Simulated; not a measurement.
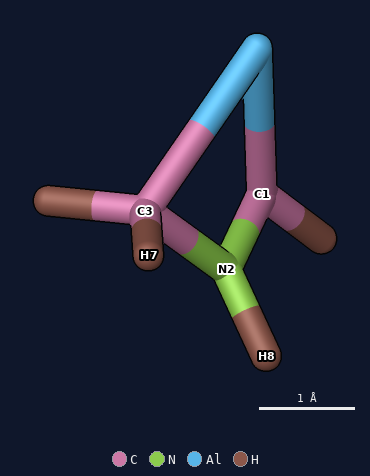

**Figure 1.** The input geometry (stick view, seen at a tilt; atoms are numbered from 1 in the order of the input). Sticks mark near contacts.

# Single-point calculation of C₂H₄AlN

- system: C₂H₄AlN
- method: RKS r2SCAN-D4/def2-TZVPP

The geometry comes from this level: PBE0-D4/def2-TZVP.

Input:
```yaml
crystal:
  periodic: [false, false, false]
  atoms:
    - {symbol: C, position_ang: [-1.203169, 0.506111, -0.232780]}
    - {symbol: N, position_ang: [-0.249957, -0.405710, -0.120929]}
    - {symbol: C, position_ang: [0.961329, 0.081160, 0.447913]}
    - {symbol: Al, position_ang: [0.294361, 1.868811, -0.550836]}
    - {symbol: H, position_ang: [-2.146143, 0.137438, -0.637841]}
    - {symbol: H, position_ang: [0.882427, 0.202033, 1.524632]}
    - {symbol: H, position_ang: [1.837472, -0.498799, 0.165862]}
    - {symbol: H, position_ang: [-0.282077, -1.321890, -0.569455]}
basis:
  gaussian: {orbitals: def2-TZVPP}
hamiltonian: {xc: r2scan, dispersion: d4}
```

Launched with:
```bash
dft run in.yaml --threads 2 --pin off --events-out ev --progress --plain --max-ram 4352MiB
```

What the program printed:
```
Functional definition: r2SCAN
  name "r2SCAN"
  cite "Furness, Kaplan, Ning, Perdew & Sun, J. Phys. Chem. Lett. 11, 8208 (2020) doi:10.1021/acs.jpclett.0c02405"
  cite "Furness, Kaplan, Ning, Perdew & Sun, J. Phys. Chem. Lett. 11, 9248 (2020) doi:10.1021/acs.jpclett.0c03077"
  parent r2scan
  parameter k0 = 0.174
  parameter k1 = 0.065
  parameter a1 = 4.9479
  exchange = r2scan_x(k0 = k0, k1 = k1, a1 = a1)
  correlation = r2scan_c
1020 factors; their error is unknown
mean field evaluation 1: about -10193.9372 eV, gradient 9.6e1 eV
mean field evaluation 2: about -9954.8559 eV, gradient 2.6e2 eV
mean field evaluation 4: about -10218.3441 eV, gradient 4.1e1 eV
mean field evaluation 8: about -10222.2358 eV, gradient 4.3e-1 eV
mean field evaluation 16: about -10222.2244 eV, gradient 5.7e-4 eV
mean field -10222.22437715 eV, -375.6598169876 hartree, gradient 6.9e-5 eV, S^2 0.000000; 0 other end points of the search recorded, 0 dependent functions left out
reference -10222.22438808 eV, -375.6598173893 hartree; 18, 18 occupied and 173, 173 virtual orbitals, 1020 factors
Total energy: -10222.26027746 eV, -375.6611362998 hartree
```

Key numbers:

| quantity | value |
| --- | --- |
| outcome | converged |
| total energy | −10222.2603 eV |
| mean-field energy | −10222.2244 eV |
| dispersion energy | −0.0359 eV |
| SCF solution under orbital rotations | stable |
| hardware | 2 threads of Arm Neoverse V2, 23 GiB of memory available, shared host |
| wall time | 3.6 s (CPU time 6.8 s) |
| peak memory | 0.21 GiB |
